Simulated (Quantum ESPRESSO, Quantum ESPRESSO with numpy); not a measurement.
# Band extrema and thermoelectric coefficients of KF (Carobbiite), part 5 of 5

How do electrons and holes move in KF (Carobbiite)? Find the band edges, their curvature and the transport coefficients against doping.

Quantum ESPRESSO 7.5; DFT PBE, scalar-relativistic, plane waves, PseudoDojo stringent norm-conserving pseudopotentials.

So far. Step 6 (Bands along a path): On this path the gap is direct, 5.99 eV, with the valence top at Γ and the conduction bottom at Γ. Step 7 (Effective masses): The refined gap is 5.994 eV, within a few meV of the value on the ground-state mesh. The valence top is threefold here, which spin–orbit coupling would split.

## 8. Transport from the interpolated bands

Boltzmann transport with one relaxation time: doping only moves the chemical potential, and τ drops out of the Seebeck and Hall coefficients.

This step: DFT PBE, scalar-relativistic, plane waves, PseudoDojo stringent norm-conserving pseudopotentials (Quantum ESPRESSO with numpy post-processing).

Numbers from this step:

| Property | Result |
| --- | --- |
| hole density-of-states mass at 300 K | 19.7 m_e, all valleys |
| electron density-of-states mass at 300 K | 0.556 m_e, all valleys; rough where light |
| gap used | 5.994 eV |

Rigid bands, constant relaxation time; rows that the mesh does not resolve are left out; x, y and z agree. Transport, by row, the first 40 of 48 rows:

```csv
T (K),"doping (cm^-3, + holes)",mu - E_VBM (eV),S x (uV/K),sigma/tau x (1/(Ω m s)),kappa_e/tau x (W/(m K s)),S² sigma/tau x (W/(m K² s)),"R_H, B along z (cm³/C)",Lorenz number (1e-8 V²/K²),conductivity mass (m_e),minority/majority carriers,mean S with tau ~ 1/DOS (uV/K)
300,-1.00e21,6.602,-17.5,4.34e19,3.17e14,1.32e10,-0.00624,2.43,0.649,2.70e-111,-8.8
300,-3.00e20,6.277,-37.8,1.42e19,1.01e14,2.02e10,-0.0208,2.38,0.597,2.60e-105,-22.9
300,-1.00e20,6.129,-75.2,4.90e18,3.29e13,2.77e10,-0.0624,2.24,0.575,2.40e-102,-50.3
300,-3.00e19,6.046,-144.2,1.49e18,9.11e12,3.10e10,-0.208,2.03,0.566,1.90e-100,-107.2
300,-1.00e19,6.002,-225.9,5.00e17,2.89e12,2.55e10,-0.625,1.92,0.564,3.30e-99,-182.3
300,-3.00e18,5.965,-324.5,1.50e17,8.46e11,1.58e10,-2.08,1.88,0.563,4.60e-98,-278.3
300,-1.00e18,5.934,-417.7,5.01e16,2.80e11,8.75e9,-6.25,1.86,0.562,4.50e-97,-370.6
300,-1.00e17,5.874,-615.4,5.02e15,2.79e10,1.90e9,-62.5,1.85,0.562,4.60e-95,-567.9
300,1.00e17,0.2585,1091,4.79e14,2.46e9,5.70e8,43.7,1.71,5.88,4.60e-95,1011
300,1.00e18,0.199,892.6,4.79e15,2.46e10,3.82e9,4.37,1.71,5.88,4.60e-97,812.2
300,3.00e18,0.1706,797.9,1.44e16,7.39e10,9.15e9,1.46,1.71,5.88,5.10e-98,717.6
300,1.00e19,0.1394,694.2,4.79e16,2.46e11,2.31e10,0.437,1.71,5.88,4.60e-99,613.9
300,3.00e19,0.111,599.7,1.44e17,7.38e11,5.16e10,0.146,1.71,5.89,5.10e-100,519.4
300,1.00e20,0.0796,496.3,4.78e17,2.45e12,1.18e11,0.0436,1.71,5.89,4.60e-101,416.2
300,3.00e20,0.0506,402.7,1.43e18,7.32e12,2.32e11,0.0145,1.71,5.91,5.00e-102,323.2
300,1.00e21,0.0174,302.5,4.71e18,2.39e13,4.31e11,0.00435,1.69,5.99,4.10e-103,225.2
600,-1.00e21,6.598,-35,4.33e19,6.20e14,5.31e10,-0.00624,2.39,0.651,3.00e-55,-18.5
600,-3.00e20,6.269,-73.7,1.41e19,1.89e14,7.65e10,-0.0208,2.24,0.601,5.90e-52,-46.8
600,-1.00e20,6.114,-134.2,4.84e18,5.96e13,8.72e10,-0.0624,2.05,0.582,3.60e-50,-97.2
600,-3.00e19,6.012,-222.1,1.47e18,1.70e13,7.25e10,-0.208,1.92,0.575,8.50e-49,-178.3
600,-1.00e19,5.944,-311.7,4.92e17,5.53e12,4.78e10,-0.625,1.87,0.573,9.60e-48,-265
600,-3.00e18,5.877,-413.6,1.48e17,1.64e12,2.53e10,-2.08,1.85,0.572,1.20e-46,-365.8
600,-1.00e18,5.819,-507.7,4.93e16,5.47e11,1.27e10,-6.25,1.85,0.572,1.10e-45,-459.6
600,-1.00e17,5.699,-705.9,4.93e15,5.46e10,2.46e9,-62.5,1.85,0.571,1.10e-43,-657.6
600,1.00e17,0.5841,1162,3.59e14,2.05e9,4.84e8,50.2,0.952,7.86,1.10e-43,-
600,1.00e18,0.465,963.1,3.59e15,2.05e10,3.33e9,5.02,0.952,7.86,1.10e-45,918.9
600,3.00e18,0.4082,868.5,1.08e16,6.15e10,8.12e9,1.67,0.952,7.86,1.20e-46,824.2
600,1.00e19,0.346,764.7,3.59e16,2.05e11,2.10e10,0.502,0.952,7.86,1.10e-47,720.5
600,3.00e19,0.2891,670.1,1.08e17,6.15e11,4.83e10,0.167,0.952,7.86,1.20e-48,625.8
600,1.00e20,0.2268,566.3,3.58e17,2.05e12,1.15e11,0.0502,0.952,7.87,1.10e-49,522.2
600,3.00e20,0.1696,471.7,1.07e18,6.13e12,2.39e11,0.0167,0.952,7.88,1.20e-50,428
600,1.00e21,0.1061,368.3,3.55e18,2.03e13,4.81e11,0.00504,0.952,7.95,1.00e-51,325.9
900,-1.00e21,6.592,-52.2,4.31e19,9.00e14,1.18e11,-0.00624,2.32,0.654,1.90e-36,-28.7
900,-3.00e20,6.256,-105.3,1.39e19,2.66e14,1.54e11,-0.0208,2.12,0.607,4.80e-34,-70.7
900,-1.00e20,6.086,-177.5,4.78e18,8.45e13,1.50e11,-0.0625,1.97,0.59,1.30e-32,-135
900,-3.00e19,5.961,-271.9,1.45e18,2.45e13,1.07e11,-0.208,1.88,0.584,2.20e-31,-225.1
900,-1.00e19,5.866,-363.7,4.84e17,8.08e12,6.40e10,-0.625,1.85,0.582,2.20e-30,-315.3
900,-3.00e18,5.769,-466.4,1.45e17,2.41e12,3.16e10,-2.08,1.84,0.581,2.60e-29,-417.5
900,-1.00e18,5.683,-560.8,4.85e16,8.04e11,1.52e10,-6.25,1.84,0.581,2.40e-28,-511.7
900,-1.00e17,5.504,-759.1,4.85e15,8.03e10,2.79e9,-62.5,1.84,0.581,2.40e-26,-709.9
```

Mean of the diagonal. The Seebeck coefficient by p-type doping:

```csv
p-type doping (cm^-3),300 K (μV/K),600 K (μV/K),900 K (μV/K)
1.0e17,1091,1162,1188
1.0e18,893,963,989
3.0e18,798,868,894
1.0e19,694,765,791
3.0e19,600,670,696
1.0e20,496,566,592
3.0e20,403,472,498
1.0e21,302,368,394
```

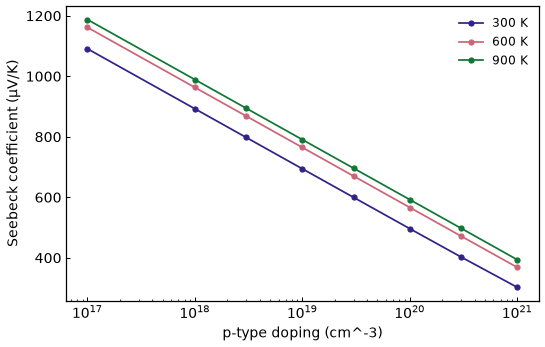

Seebeck coefficient, plotted against p-type doping.

The density of states has structure finer than the step of the table below, so its rows give means over 0.5 eV, whole bins alone (the curve runs from -1.5 to 7.46 eV). Peaks (eV: height): -0.46: 6.93, -0.22: 20.5.

The density of states by energy, zero at the valence-band maximum; means over each step:

```csv
energy (eV),density of states (states/eV/cell)
-1.0,0.00720
-0.5,5.56
0.0,6.44
0.5,0
1.0,0
1.5,0
2.0,0
2.5,0
3.0,0
3.5,0
4.0,0
4.5,0
5.0,0
5.5,0
6.0,0.0201
6.5,0.0932
7.0,0.155
```

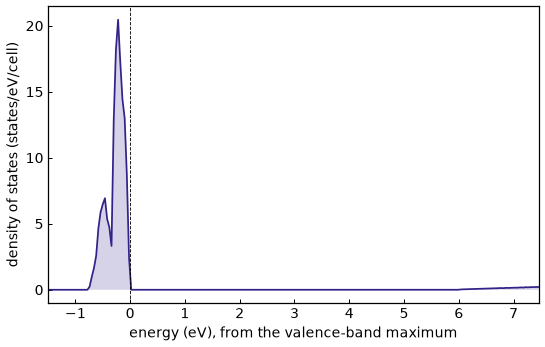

Density of states against energy.

Settings: bands on 22×22×22 points, 2036 star functions (5 a point), sums on 120×120×120; no shift of the gap.

The thermal density-of-states mass of electrons, 0.56 mₑ, agrees with 0.55 mₑ from the curvature and the valley count.

## 9. What came out

* gap: 5.994 eV, direct
* valence-band maximum: Γ
* conduction-band minimum: Γ
* electron masses (mₑ): 0.552, 0.552, 0.552
* hole masses along [100], from the top branch down (mₑ): 15.2, 15.2, 1.13
* hole masses along [111], from the top branch down (mₑ): 4.78, 4.78, 1.67
* Seebeck coefficient at 300 K, n-type 1e19 cm⁻³ (x, y, z): -226, -226, -226 µV/K
* Seebeck coefficient at 300 K, p-type 1e19 cm⁻³ (x, y, z): 694, 694, 694 µV/K

**Reading.** KF (Carobbiite) has a direct gap of 5.99 eV at this level, from Γ to Γ, with conductivity masses of 0.55 mₑ (from the curvature) for electrons and 5.9 mₑ (thermal average) for holes. The conduction valley is nearly isotropic. The valence top is 3-fold degenerate, so holes have several branches whose masses depend on direction. At 1e20 cm⁻³ and 300 K the power factor over τ is larger for holes, by a factor of 4.3; equal relaxation times are assumed, which favours heavy bands. Between 1e17 and 1e18 cm⁻³ the Seebeck coefficient of holes falls by 198 µV/K, the (k/e) ln 10 = 198 µV/K a decade of a non-degenerate gas. Holes this heavy tend to trap themselves as small polarons, for which band transport fails. Holes in wide-gap halides tend to trap themselves and hop, and such crystals are hard to dope, so the p-type rows are formal. Semilocal functionals usually give gaps that are too small, and light masses that are too light along with them. Without spin–orbit coupling the valence top is threefold; the coupling would split off one band and change the heavy-hole masses.

Wall times in the study that this comes from, which may hold more runs than are used here (Quantum ESPRESSO's pw.x, PBE, KF, 2 atoms, cutoff 84 Ry), all on 4 MPI ranks of Arm Neoverse V1, shared host:

| run | k-mesh | dense mesh | runs | wall time |
| --- | --- | --- | --- | --- |
| SCF | 6×6×6 | – | 2 | 4.2 to 4.9 s each |
| cell relaxation | 6×6×6 | – | 1 | 27 s |
| states at fixed density | 22×22×22 | 22×22×22 | 1 | 77 s |
| bands at fixed density | – | – | 2 | 12 to 40 s each |

Each time is that of one step. Some steps read the files of earlier runs, which need not all be listed here.

[Launcher and loader lines and one remark on files are left out of these logs.]

[Logs are printed without paths, hosts, clocks, repeated set-up lines and the standing remarks that a program may print on its own settings, such as how far it seeks lower states.]

[Hosts, paths, dates, database ids (printed as entryN), source tags and the programs' standing remarks are cut or masked in the printed files.]
